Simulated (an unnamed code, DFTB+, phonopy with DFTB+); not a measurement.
**TiB2 (P6/mmm): a ladder of cost for phonons**

Aim: how near do cheap force models come to DFT for the phonons of TiB2 (P6/mmm)?

Method: DFT LDA, scalar-relativistic, plane waves, PAW (first level), in the unnamed code.

## 1. The structure

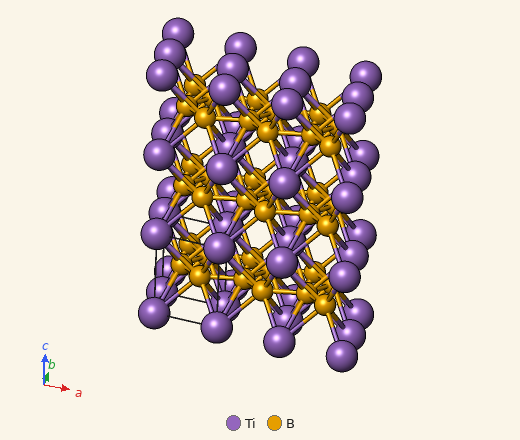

Start, viewed slightly off an axis; titanium purple, boron orange. 3×2×3 cells are drawn. Some periodic images of atoms are drawn too.

## 2. A first look

A cheap run with smearing and empty bands tells whether the crystal has a gap, which sets the smearing width and the k meshes later on.

File input.yaml:

```yaml
crystal:
  lattice:
    - [3.0292, 0.0, 0.0]
    - [-1.5146, 2.62336415, 0.0]
    - [0.0, 0.0, 3.2284]
  atoms:
    - { symbol: Ti, position: [0.0, 0.0, 0.0] }
    - { symbol: B, position: [0.33333333, 0.66666667, 0.5] }
    - { symbol: B, position: [0.66666667, 0.33333333, 0.5] }
kpoints:
  mp_grid: { grid: [6, 6, 6] }
hamiltonian:
  xc: lda
scf:
  occupations: { method: gaussian, width: 0.1 }
output:
  forces: true
  stress: true
  eigenvalues: true
```

On the command line:

```console
$ dft run input.yaml --threads 2 --pin off --max-ram 5120MiB --backend cpu --events-out ev --progress --plain --runs-dir out
```

Numbers of over 12 decimals in the logs are rounded to 6 here.

The log of the run:

```text
Engine: dft, x86_64-unknown-linux-gnu
Pseudopotentials: kind: paw
Pseudopotential: Ti, paw, valence charge 12, recommended cutoff 420 eV (normal), Ti.paw
Pseudopotential: B, paw, valence charge 3, recommended cutoff 420 eV (normal), B.paw
Functional definition: SPW92
  exchange = slater_x
  correlation = pw_c
Crystal: 3 atoms, lattice volume = 25.655 Å³
Basis set: ecut = 420 eV, 503 PW (Γ)
Bands: 13, of which v1, the nominal top of the filled ones, is band 9 counted from 1 (8 counted from 0)
Symmetry: 24 space group operations
Space group: P6/mmm (ITA 191), of the structure as read, at distance tolerance 2.9e-5 Å
k-points: 28 of 216
Non-local potential: Ti, projectors of the file, l = 0: 3, l = 1: 2, l = 2: 3, l = 3: 1
Non-local potential: B, projectors of the file, l = 0: 2, l = 1: 2, l = 2: 1
PAW form: soft (Blöchl's): semilocal exchange-correlation on the pseudo side does not see the compensation charge
[...]
E_core_change = 0.417619  (= ΣΔE_core)
  E_smearing   = -0.005393  (= −TS)
  E_closure    = 0.000000  (closes the sum)
  Σ components = -2753.218896   (vs F -2753.218896, Δ=0.00e0)
--- Forces (eV/Å), atoms counted from 1 ---
  atom   1  Ti    -0.00000000     0.00000000     0.00000000
  atom   2  B      0.00000000    -0.00000000     0.00000000
  atom   3  B      0.00000000    -0.00000000     0.00000000
  max |Σ_I F_I| component: 1.30e-16 eV/Å
--- Stress (GPa, compression-positive) ---
       -9.901705      -0.000000      -0.000000
        0.000000      -9.901705      -0.000000
       -0.000000      -0.000000     -13.137243
  P = ⅓ Tr σ = -10.9802 GPa (-109.802 kbar)
--- Band table (eV; the first three rows and the last of 28) ---
  k-point 0: bands = [... 5 lower, 12.2784, 12.2784, 12.6006, 12.7465, 16.7368, 16.7368, 18.5103, 18.5103]
  k-point 1: bands = [... 5 lower, 10.5144, 12.5687, 12.5687, 14.4777, 15.9980, 15.9980, 17.9034, 17.9034]
  k-point 2: bands = [... 5 lower, 8.4142, 13.3992, 13.3992, 15.0419, 15.0419, 15.8605, 16.4965, 16.4965]
  k-point 27: bands = [... 5 lower, 6.4365, 9.2090, 11.7654, 11.7654, 17.3418, 19.1269, 19.1269, 19.3838]
[key lines of the parts left out:]
SCF converged after 6 iterations
Free energy (F): -2753.218896 eV
Fermi energy:    14.623261 eV
```

Run time: 1.4 s. Hardware: 2 threads of Intel Xeon Platinum 8488C (Sapphire Rapids), shared host; peak memory 0.33 GiB; 1.7 s of CPU time.

Numbers from this step:

```yaml
pressure: -10.98 GPa
volume_per_atom: 8.552 Å³
gap_on_the_k_mesh: 0 eV
```

No gap opens on this mesh, so smearing is kept; the start stands at -11 GPa.

## 3. Rough relaxation

The start is far from rest, so a first relaxation with loose thresholds takes it most of the way.

Changes to input.yaml since step 2:

```diff
@@ -10,3 +10,3 @@
 kpoints:
-  mp_grid: { grid: [6, 6, 6] }
+  mp_grid: { grid: [9, 9, 6] }
 hamiltonian:
@@ -19 +19,6 @@
   eigenvalues: true
+relax:
+  adjacent_minimum: "off"
+  f_tol: 0.05
+  max_steps: 80
+  cell: { stress_tol: 0.5 }
```

The log of the run:

```text
[...]
Crystal: 3 atoms, lattice volume = 25.655 Å³
Basis set: ecut = 420 eV, 503 PW (Γ)
Bands: 13, of which v1, the nominal top of the filled ones, is band 9 counted from 1 (8 counted from 0)
Symmetry: 24 space group operations
[...]
k-points: 48 of 486
[...]
SCF iter   1: F=—  HF=-2753.262874 eV  |F-HF|=—  |Δ(HF+E_count)|=         —  Δρ=5.73e-3  dr2=4.56e-3  ethr=1.77e-3  ⟨swp⟩=4.4  Hψ=3049  notcnv=0
[...]
SCF iter   6: F=-2753.261190 eV  HF=-2753.261190 eV  |F-HF|=7.73e-12  |Δ(HF+E_count)|=  7.39e-10  Δρ=3.98e-7  dr2=2.15e-11  ethr=1.59e-11  ⟨swp⟩=1.5  Hψ=1711  notcnv=0
SCF 1 converged in 6 iterations: F = -2753.261190 eV  dr2 = 2.15e-11
[...]
0.000000      -0.100850      -0.000000
        0.000000      -0.000000      -0.075631
  P = ⅓ Tr σ = -0.0924 GPa (-0.924 kbar)
--- Band table (eV; the first three rows and the last of 48) ---
  k-point 0: bands = [... 5 lower, 12.8400, 12.8400, 13.4059, 13.4520, 17.6239, 17.6239, 19.5246, 19.5246]
  k-point 1: bands = [... 5 lower, 11.2235, 13.1480, 13.1480, 15.2947, 16.7903, 16.7903, 18.8626, 18.8626]
  k-point 2: bands = [... 5 lower, 9.0493, 14.0310, 14.0310, 15.7413, 15.7413, 16.7864, 17.3402, 17.3402]
  k-point 47: bands = [... 5 lower, 6.9848, 9.8811, 12.4031, 12.4031, 18.3142, 20.2368, 20.2368, 20.3935]
--- Relaxed structure (4 steps of the walk, 4 accepted, 1 SCFs on fresh bases) ---
  F+E_penalty+E_count = -2753.30368240 eV   max|allowed force component| = 1.604e-16 eV/Å   (the final SCF, on the basis selected at the relaxed cell)
  cell:  # Å, volume = 24.5306 Å³
    - [2.995138, 0, 0]
    - [-1.497569, 2.593865, 0]
    - [0, 0, 3.157499]
  atoms:
    - { symbol: Ti, position: [0, 0, 0] }
    - { symbol: B, position: [0.333333, 0.666667, 0.5] }
    - { symbol: B, position: [0.666667, 0.333333, 0.5] }
[key lines of the parts left out:]
SCF converged after 6 iterations
Free energy (F): -2753.303682 eV
Fermi energy:    15.668873 eV
```

The job ended after 2.4 s (2 threads; peak memory 0.36 GiB).

Step by step:

```
step  energy less that of the first step (eV)  largest force component (eV/Å)  pressure (GPa)  volume (Å³)
   1                                   0.0000                          0.0000          -11.26        25.66
   2                                  -0.0417                          0.0000           -2.44        24.73
   3                                  -0.0441                          0.0000            0.46        24.50
   4                                  -0.0442                          0.0000            0.01        24.53
  5*                                  -0.0425                          0.0000           -0.09        24.53
```

Relaxation steps marked * repeat the geometry before them on a plane-wave basis chosen anew for their cell, so energy and pressure can jump there.

The run keeps the 24 symmetry operations that it works with, so distortions that break them were not tested.

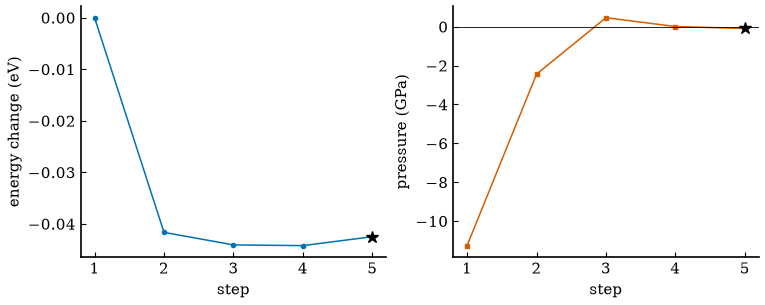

Energy and pressure along the relaxation. Stars mark steps on a basis chosen anew.

```
conventional cell, symmetrised  before  after  change
                         a (Å)   3.029  2.995  -1.1 %
                         b (Å)   3.029  2.995  -1.1 %
                         c (Å)   3.228  3.157  -2.2 %
              volume (Å³/atom)    8.55   8.18  -4.4 %
```

The relaxed structure:

```xyz
3
Lattice="2.9951 0.0000 0.0000 -1.4976 2.5939 0.0000 0.0000 0.0000 3.1575" Properties=species:S:1:pos:R:3 pbc="T T T"
Ti    0.0000    0.0000    0.0000
B     0.0000    1.7292    1.5787
B     1.4976    0.8646    1.5787
```

Worked out from the results:

| Item | Value |
| --- | --- |
| pressure | -0.09244 GPa |
| volume per atom | 8.177 Å³ |

## 4. Relaxation

Harmonic phonons need atoms free of forces, and the cell at zero pressure is wanted, so the reference level first brings cell and atoms to rest.

File input.yaml:

```yaml
crystal:
  lattice:
    - [2.9951377454, 0.0, 0.0]
    - [-1.4975688727, 2.5938653754, 0.0]
    - [0.0, 0.0, 3.1574986337]
  atoms:
    - { symbol: Ti, position: [0.0, 0.0, 0.0] }
    - { symbol: B, position: [0.3333333333, 0.6666666667, 0.5] }
    - { symbol: B, position: [0.6666666667, 0.3333333333, 0.5] }
kpoints:
  mp_grid: { grid: [15, 15, 12] }
hamiltonian:
  xc: lda
scf:
  occupations: { method: gaussian, width: 0.1 }
output:
  forces: true
  stress: true
  eigenvalues: true
  write_density: true
  write_potential: true
  elf: true
  volumetric_format: npy
relax:
  adjacent_minimum: "off"
  f_tol: 0.005
  max_steps: 80
  cell: { stress_tol: 0.05 }
```

The log of the run:

```text
[...]
Crystal: 3 atoms, lattice volume = 24.531 Å³
Basis set: ecut = 420 eV, 467 PW (Γ)
Bands: 13, of which v1, the nominal top of the filled ones, is band 9 counted from 1 (8 counted from 0)
Symmetry: 24 space group operations
[...]
k-points: 189 of 2700
[...]
SCF iter   1: F=—  HF=-2753.305264 eV  |F-HF|=—  |Δ(HF+E_count)|=         —  Δρ=6.10e-3  dr2=4.87e-3  ethr=1.77e-3  ⟨swp⟩=4.4  Hψ=12007  notcnv=0
[...]
SCF iter   6: F=-2753.303472 eV  HF=-2753.303472 eV  |F-HF|=7.64e-11  |Δ(HF+E_count)|=  9.01e-10  Δρ=1.15e-6  dr2=1.77e-10  ethr=7.53e-11  ⟨swp⟩=4.6  Hψ=12205  notcnv=0
SCF 1 converged in 6 iterations: F = -2753.303472 eV  dr2 = 1.77e-10
[...]
relax step   1: F+E_penalty+E_count = -2753.30347159 eV  Δ(F+E_penalty+E_count) = +0.000e0 eV  max|allowed force component| = 3.022e-16 eV/Å  Δτ_max = 0.0000 Å  P = -0.096 GPa  Ω = 24.531 Å³  (6 SCF iters, dr2 threshold 1.00e-7 eV, accepted)
[...]
relax step   2: F+E_penalty+E_count = -2753.30350067 eV  Δ(F+E_penalty+E_count) = -2.909e-5 eV  max|allowed force component| = 3.022e-16 eV/Å  Δτ_max = 0.0000 Å  P = -0.042 GPa  Ω = 24.529 Å³  energy of the carried Pulay correction = +4.812e-6 eV  (6 SCF iters, dr2 threshold 1.51e-7 eV, accepted)
[...]
relax step   3: F+E_penalty+E_count = -2753.30350569 eV  Δ(F+E_penalty+E_count) = -5.021e-6 eV  max|allowed force component| = 2.591e-16 eV/Å  Δτ_max = 0.0000 Å  P = -0.042 GPa  Ω = 24.529 Å³  stress off target by 4.26e-2 GPa  SCF on the basis re-selected at this cell (its energy is not comparable with the rows above)  (7 SCF iters)
basis re-selected at this cell: Δ(F+E_penalty+E_count) = -5.021e-6 eV, ΔP = -0.000 GPa vs the last step (what re-selecting the basis moved, of the pressure what is left beyond the Pulay correction that the steps carried, after the strain that the cell walked since its last selection, with what the two solves' SCF thresholds leave and, on support functions, any second-order correction that the steps lacked; it is no m [...]
SCF converged after 7 iterations
Free energy (F): -2753.303506 eV
[...]
Internal energy: -2753.301468 eV  (E = F + TS)
E sigma→0 (E₀):  -2753.302487 eV
Entropy (-TS):   -0.002037 eV (-0.679 meV/atom)
Fermi energy:    15.630710 eV
[...]
--- Stress (GPa, compression-positive) ---
       -0.042561       0.000000      -0.000000
       -0.000000      -0.042561      -0.000000
       -0.000000      -0.000000      -0.041050
  P = ⅓ Tr σ = -0.0421 GPa (-0.421 kbar)
--- Band table (eV; the first three rows and the last of 189) ---
  k-point 0: bands = [... 5 lower, 12.8477, 12.8477, 13.4035, 13.4407, 17.6233, 17.6233, 19.5190, 19.5190]
  k-point 1: bands = [... 5 lower, 12.3501, 12.9251, 12.9251, 14.4012, 17.3586, 17.3586, 19.3444, 19.3444]
  k-point 2: bands = [... 5 lower, 11.2183, 13.1552, 13.1552, 15.2869, 16.7932, 16.7932, 18.8585, 18.8585]
  k-point 188: bands = [... 5 lower, 6.9852, 9.8762, 12.4066, 12.4066, 18.3094, 20.2332, 20.2332, 20.3955]
--- Relaxed structure (2 steps of the walk, 2 accepted, 1 SCFs on fresh bases) ---
[...]
cell:  # Å, volume = 24.5291 Å³
    - [2.994046, 0.0, 0]
    - [-1.497023, 2.592920, 0]
    - [0.0, 0, 3.159617]
  atoms:
    - { symbol: Ti, position: [0, 0, 0] }
    - { symbol: B, position: [0.333333, 0.666667, 0.500000] }
    - { symbol: B, position: [0.666667, 0.333333, 0.500000] }
```

The job ended after 4.5 s (2 threads; peak memory 0.43 GiB).

Little changed from the start: no atom moved by 0.005 Å and no cell edge by 0.1 %.

Worked out from the results:

| Quantity | Value |
| --- | --- |
| pressure | -0.04206 GPa |
| volume per atom | 8.176 Å³ |

## 5. Tight relaxation

Linear response wants forces and stress near zero, so the relaxation is tightened. Mesh or smearing change with it, which can move the cell a little.

File input.yaml:

```yaml
crystal:
  lattice:
    - [2.9940464547, 0.0, 0.0]
    - [-1.4970232274, 2.5929202899, 0.0]
    - [0.0, 0.0, 3.1596172459]
  atoms:
    - { symbol: Ti, position: [0.0, 0.0, 0.0] }
    - { symbol: B, position: [0.3333333333, 0.6666666667, 0.5] }
    - { symbol: B, position: [0.6666666667, 0.3333333333, 0.5] }
kpoints:
  mp_grid: { grid: [15, 15, 12] }
hamiltonian:
  xc: lda
scf:
  occupations: { method: methfessel_paxton, width: 0.15 }
output:
  forces: true
  stress: true
  eigenvalues: true
relax:
  adjacent_minimum: "off"
  f_tol: 0.001
  max_steps: 60
  cell: { stress_tol: 0.01 }
```

The log of the run:

```text
[...]
Crystal: 3 atoms, lattice volume = 24.529 Å³
Basis set: ecut = 420 eV, 467 PW (Γ)
Bands: 13, of which v1, the nominal top of the filled ones, is band 9 counted from 1 (8 counted from 0)
Symmetry: 24 space group operations
[...]
k-points: 189 of 2700
[...]
SCF iter   1: F=—  HF=-2753.304350 eV  |F-HF|=—  |Δ(HF+E_count)|=         —  Δρ=6.10e-3  dr2=4.87e-3  ethr=1.77e-3  ⟨swp⟩=4.4  Hψ=12221  notcnv=0
[...]
SCF iter   5: F=-2753.302532 eV  HF=-2753.302532 eV  |F-HF|=5.55e-9  |Δ(HF+E_count)|=   6.28e-8  S|Δr|=    0.00e0  Δρ=8.68e-6  dr2=1.32e-8  ethr=5.56e-10  ⟨swp⟩=5.2  Hψ=10957  notcnv=0
SCF 1 converged in 5 iterations: F = -2753.302532 eV  dr2 = 1.32e-8
[...]
relax step   1: F+E_penalty+E_count = -2753.30253152 eV  Δ(F+E_penalty+E_count) = +0.000e0 eV  max|allowed force component| = 1.172e-16 eV/Å  Δτ_max = 0.0000 Å  P = -0.050 GPa  Ω = 24.529 Å³  (5 SCF iters, dr2 threshold 1.00e-7 eV, accepted)
[...]
relax step   2: F+E_penalty+E_count = -2753.30253805 eV  Δ(F+E_penalty+E_count) = -6.525e-6 eV  max|allowed force component| = 3.454e-16 eV/Å  Δτ_max = 0.0000 Å  P = -0.014 GPa  Ω = 24.526 Å³  energy of the carried Pulay correction = +5.903e-6 eV  (3 SCF iters, dr2 threshold 6.53e-9 eV, accepted)
[...]
relax step   4: F+E_penalty+E_count = -2753.30253465 eV  Δ(F+E_penalty+E_count) = +5.658e-6 eV  max|allowed force component| = 4.318e-17 eV/Å  Δτ_max = 0.0000 Å  P = -0.000 GPa  Ω = 24.525 Å³  stress off target by 2.11e-3 GPa  SCF on the basis re-selected at this cell (its energy is not comparable with the rows above)  (3 SCF iters)
[...]
SCF converged after 3 iterations
Stability not checked: this state was not tested for a lower state beside it, because cold or Methfessel-Paxton smearing, or corrected tetrahedra, fill the levels in a way that the test cannot read (fill_not_monotonic; see scf.lower_state_search)
Free energy (F): -2753.302535 eV
[...]
Internal energy: -2753.302390 eV  (E = F + TS)
E sigma→0 (E₀):  -2753.302498 eV
Entropy (-TS):   -0.000145 eV (-0.048 meV/atom)
Fermi energy:    15.637816 eV
[...]
--- Stress (GPa, compression-positive) ---
        0.001038      -0.000000      -0.000000
       -0.000000       0.001038      -0.000000
       -0.000000      -0.000000      -0.002108
  P = ⅓ Tr σ = -0.0000 GPa (-0.000 kbar)
--- Band table (eV; the first three rows and the last of 189) ---
  k-point 0: bands = [... 5 lower, 12.8502, 12.8502, 13.4060, 13.4436, 17.6266, 17.6266, 19.5228, 19.5228]
  k-point 1: bands = [... 5 lower, 12.3527, 12.9276, 12.9276, 14.4040, 17.3618, 17.3618, 19.3481, 19.3481]
  k-point 2: bands = [... 5 lower, 11.2209, 13.1577, 13.1577, 15.2898, 16.7963, 16.7963, 18.8621, 18.8621]
  k-point 188: bands = [... 5 lower, 6.9874, 9.8787, 12.4093, 12.4093, 18.3129, 20.2373, 20.2373, 20.3996]
--- Relaxed structure (3 steps of the walk, 3 accepted, 1 SCFs on fresh bases) ---
[...]
cell:  # Å, volume = 24.5248 Å³
    - [2.993872, 2.8865864115895306e-11, 0.0]
    - [-1.496936, 2.592770, 0.0]
    - [0.0, 0.0, 3.159424]
  atoms:
    - { symbol: Ti, position: [0, 0, 0.0] }
    - { symbol: B, position: [0.333333, 0.666667, 0.500000] }
    - { symbol: B, position: [0.666667, 0.333333, 0.500000] }
```

Run time: 5.2 s. Hardware: 2 threads; peak memory 0.43 GiB; 9.3 s of CPU time.

Little changed from the start: no atom moved by 0.005 Å and no cell edge by 0.1 %.

Worked out from the results:

* pressure: -1.10e-5 GPa
* volume per atom: 8.175 Å³

The pressure is down to 1.1e-5 GPa, small enough for phonons.

[end of part 1 of 3]

[Host names and launcher messages were left out of these logs when they were recorded.]

[Logs are printed without paths, hosts, clocks, repeated set-up lines and the standing remarks that a program may print on its own settings, such as how far it seeks lower states.]

[Hosts, paths, dates, database ids (printed as entryN), source tags and the programs' standing remarks are cut or masked in the printed files.]
